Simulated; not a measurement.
# BaZnPF (P4/nmm): G0W0 against the exchange fraction of its start, part 2 of 2

Aim: G0W0 for BaZnPF (P4/nmm) as the exact-exchange fraction of the start is raised.

G0W0 on a series of starts, plane waves, PAW. Known limits of the many-body steps: not at the basis limit; d shell near the gap, gap tends to lie low; no spin-orbit coupling; coarse k mesh.

So far. Step 5 (Start PBE with 15 % screened exact exchange): Against the run with 4×4×2 mesh, 681 empty bands, screening to 150 eV, PAW set soft_1 files on PBE with 10 % screened exact exchange, the gap moves by +0.09 eV, while the start moved by +0.16 eV.

## 6. Start PBE with 60 % screened exact exchange

This step: G0W0 on PBE with a share 0.6 of screened exact exchange (omega 0.2078 1/A), plane waves, PAW; PAW set soft_1.

The input, input.yaml:

```yaml
crystal:
  lattice:
    - [4.15634, 0.0, 0.0]
    - [0.0, 4.15634, 0.0]
    - [0.0, 0.0, 9.45743]
  atoms:
    - { symbol: Ba, position: [0.5, 0.0, 0.33177] }
    - { symbol: Ba, position: [0.0, 0.5, 0.66823] }
    - { symbol: Zn, position: [0.5, 0.5, 0.0] }
    - { symbol: Zn, position: [0.0, 0.0, 0.0] }
    - { symbol: P, position: [0.0, 0.5, 0.1491] }
    - { symbol: P, position: [0.5, 0.0, 0.8509] }
    - { symbol: F, position: [0.5, 0.5, 0.5] }
    - { symbol: F, position: [0.0, 0.0, 0.5] }
kpoints:
  mp_grid: { grid: [4, 4, 2] }
hamiltonian:
  xc:
    exchange: pbe
    correlation: pbe
    exx: { coeff: 0.6, omega: 0.2078 }
  pseudopotentials: { kind: paw, paw: { folder: soft_1 } }
scf:
  occupations: { method: fixed }
gw:
  n_empty_bands: 681
  ecut_chi: 150.0
  qp_bands: [v2, c2]
  qp_kpoints: band_edges
  screening: { model: contour_deformation }
```

On the command line:

```console
> dft run input.yaml --threads 2 --pin off --max-ram 92160MiB --backend cuda --events-out ev --progress --plain --runs-dir out --devices 1 --max-vram 13GiB
```

Numbers of over 12 decimals in the logs are rounded to 6 here.

Log:

```text
GPUs: using 1 of 1 available (devices: 1).
[...]
GPU FFT provider: cuFFT
GPU libraries: cuBLAS 13.8.2, cuFFT 12.4.0, cuSOLVER 12.3.4
Crystal: 8 atoms, lattice volume = 163.379 Å³
Basis set: ecut = 420 eV, 3159 PW (Γ)
Bands: 42, of which v1, the nominal top of the filled ones, is band 34 counted from 1 (33 counted from 0)
Symmetry: 16 space group operations
[...]
k-points: 12 of 32
[...]
1    35      9.9509    -8.0706    -3.4101   -11.4555  0.8373     9.9256     9.9256  root
     1    36     10.7626    -6.9727    -3.4792   -10.4296  0.8387    10.7402    10.7402  root
[...]
11    33      4.4983   -15.3590     1.5346   -14.1303  0.8000     4.8031     4.8042  root
    11    34      4.4983   -15.3590     1.5346   -14.1303  0.8000     4.8031     4.8042  root
    11    35     11.8280    -7.3534    -3.5132   -10.8083  0.8368    11.7697    11.7697  root
    11    36     11.8280    -7.3534    -3.5132   -10.8083  0.8368    11.7697    11.7697  root
[key lines of the parts left out:]
Free energy (F): -21701.580170 eV
Fermi energy:    7.315034 eV
```

Run time: 2.8 min. Hardware: 1 × NVIDIA H100 80GB HBM3 (shared by 6 runs) with 2 threads of AMD EPYC 7R13 (Zen 3), shared host; peak memory 2.9 GiB; 3.5 min of CPU time.

Numbers from this step:

```
bands summed                                 : 715
RPA ε∞ on this mesh (eigenvalues)            : 3.201, 4.975, 4.975
plane waves in the screening matrix          : 675
G0W0 gap on the mesh                         : 2.338 eV
k of the valence top                         : 0, 0, 0
k of the conduction bottom                   : 0, 0, 0
starting gap on the mesh                     : 2.490 eV
least direct G0W0 gap on the computed points : 2.338 eV
```

Against the run with 4×4×2 mesh, 681 empty bands, screening to 150 eV, PAW set soft_1 files on PBE with 15 % screened exact exchange, the gap moves by +0.76 eV, while the start moved by +1.58 eV.

## 7. Start PBE with 90 % screened exact exchange

This step: G0W0 on PBE with a share 0.9 of screened exact exchange (omega 0.2078 1/A), plane waves, PAW; PAW set soft_1.

Edit input.yaml of step 6 so:

```diff
@@ -20,3 +20,3 @@
     correlation: pbe
-    exx: { coeff: 0.6, omega: 0.2078 }
+    exx: { coeff: 0.9, omega: 0.2078 }
   pseudopotentials: { kind: paw, paw: { folder: soft_1 } }
```

Log:

```text
GPUs: using 1 of 1 available (devices: 1).
[...]
GPU FFT provider: cuFFT
GPU libraries: cuBLAS 13.8.2, cuFFT 12.4.0, cuSOLVER 12.3.4
Crystal: 8 atoms, lattice volume = 163.379 Å³
Basis set: ecut = 420 eV, 3159 PW (Γ)
Bands: 42, of which v1, the nominal top of the filled ones, is band 34 counted from 1 (33 counted from 0)
Symmetry: 16 space group operations
[...]
k-points: 12 of 32
[...]
1    35     10.4466    -7.5081    -3.2698   -10.5522  0.8577    10.2211    10.2208  root
     1    36     11.0283    -6.5055    -3.3289    -9.7114  0.8584    10.9053    10.9052  root
[...]
11    33      3.6622   -14.9557     1.3622   -14.4891  0.8228     4.5513     4.5579  root
    11    34      3.6622   -14.9557     1.3622   -14.4891  0.8228     4.5513     4.5579  root
    11    35     12.1438    -6.9633    -3.3520   -10.1255  0.8568    11.9543    11.9540  root
    11    36     12.1438    -6.9633    -3.3520   -10.1255  0.8568    11.9543    11.9540  root
[key lines of the parts left out:]
Free energy (F): -21715.888458 eV
Fermi energy:    6.649954 eV
```

Run time: 2.7 min. Hardware: 1 × NVIDIA H100 80GB HBM3 (shared by 6 runs) with 2 threads; peak memory 2.9 GiB.

Numbers from this step:

```yaml
bands_summed: 715
rpa_eps_infinity_on_this_mesh_eigenvalues: 2.848, 4.005, 4.005
plane_waves_in_the_screening_matrix: 675
g0w0_gap_on_the_mesh: 2.818 eV
k_of_the_valence_top: 0, 0, 0
k_of_the_conduction_bottom: 0, 0, 0
starting_gap_on_the_mesh: 3.631 eV
least_direct_g0w0_gap_on_the_computed_points: 2.818 eV
```

Against the run with 4×4×2 mesh, 681 empty bands, screening to 150 eV, PAW set soft_1 files on PBE with 60 % screened exact exchange, the gap moves by +0.48 eV, while the start moved by +1.14 eV.

## 8. The series

All with 4×4×2 mesh, 681 empty bands, screening to 150 eV, PAW set soft_1 files. The hybrids mix exact exchange into PBE, at short range alone; the row at zero is PBE. Times are wall times on 1 × NVIDIA H100 80GB HBM3 (shared by 6 runs) with 2 threads of AMD EPYC 7R13 (Zen 3), shared host, good to a factor of about two.

```csv
exact-exchange fraction,starting gap (eV),G0W0 gap (eV),shift (eV),mean RPA ε∞,time
0,0.42,1.31,+0.89,8.22,37 s
0.05,0.58,1.40,+0.82,7.64,89 s
0.1,0.74,1.49,+0.75,7.14,1.9 min
0.15,0.91,1.58,+0.67,6.70,1.8 min
0.6,2.49,2.34,−0.15,4.38,2.8 min
0.9,3.63,2.82,−0.81,3.62,2.7 min
```

The parts of the quasiparticle energy at the two band edges (eV; QP = start + Σx + Σc − Vxc):

```csv
run,edge,start,Σx,Σc,Vxc,Z,QP
PBE,valence top,8.49,-18.13,1.46,-16.05,0.75,7.86
PBE,conduction bottom,8.92,-9.24,-3.60,-13.10,0.78,9.18
PBE with 90 % screened exact exchange,valence top,6.65,-16.72,0.92,-16.39,0.84,7.24
PBE with 90 % screened exact exchange,conduction bottom,10.28,-7.16,-3.27,-10.21,0.86,10.06
```

For a hybrid start, Vxc holds its share of exact exchange.

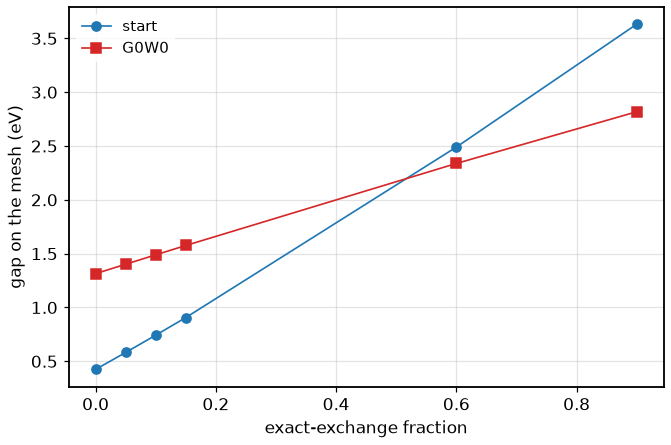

Starting and G0W0 gaps against the exact-exchange fraction.

## 9. Summary of results

```yaml
pbe: start 0.42 eV, G0W0 1.31 eV
pbe_with_5_screened_exact_exchange: start 0.58 eV, G0W0 1.40 eV
pbe_with_10_screened_exact_exchange: start 0.74 eV, G0W0 1.49 eV
pbe_with_15_screened_exact_exchange: start 0.91 eV, G0W0 1.58 eV
pbe_with_60_screened_exact_exchange: start 2.49 eV, G0W0 2.34 eV
pbe_with_90_screened_exact_exchange: start 3.63 eV, G0W0 2.82 eV
known_limits: not at the basis limit; d shell near the gap, gap tends to lie low; no spin-orbit coupling; coarse k mesh
```

What this shows: From 0 to 0.9 the starting gap changes by +3.21 eV and the G0W0 gap by +1.50 eV, while the mean ε∞ goes from 8.22 to 3.62. Bands and cutoff are finite, so the gap is not at the basis limit. The miss can reach some tenths of an eV and take either sign; the mesh is an error of its own. The 4×4×2 mesh is coarse for this cell (its supercell is 17 Å along the shortest edge). The RPA ε∞ on it, from the PBE start, is 4.51 and 10.07; such meshes misread the long-range screening, most where the gap is narrow. A d shell, filled or nearly so, lies near the gap. One-shot GW converges very slowly in bands there, not always from below, and on a semilocal start the gap tends to come out low; starts rich in exact exchange can overshoot instead. The many-body steps are scalar-relativistic: spin-orbit coupling is not in them.

[Paths, hosts, dates, memory and timing lines, banners, echoed tables and standing remarks are left out of the program output.]

[Logs are printed without paths, hosts, clocks, repeated set-up lines and the standing remarks that a program may print on its own settings, such as how far it seeks lower states.]

[Runs of the session that timed out or met a known fault of the program may be left out.]

[Cells called generated may have been cut or substituted from an entry of the Crystallography Open Database or the Materials Project.]

[Hosts, paths, dates, database ids (printed as entryN), source tags and the programs' standing remarks are cut or masked in the printed files.]
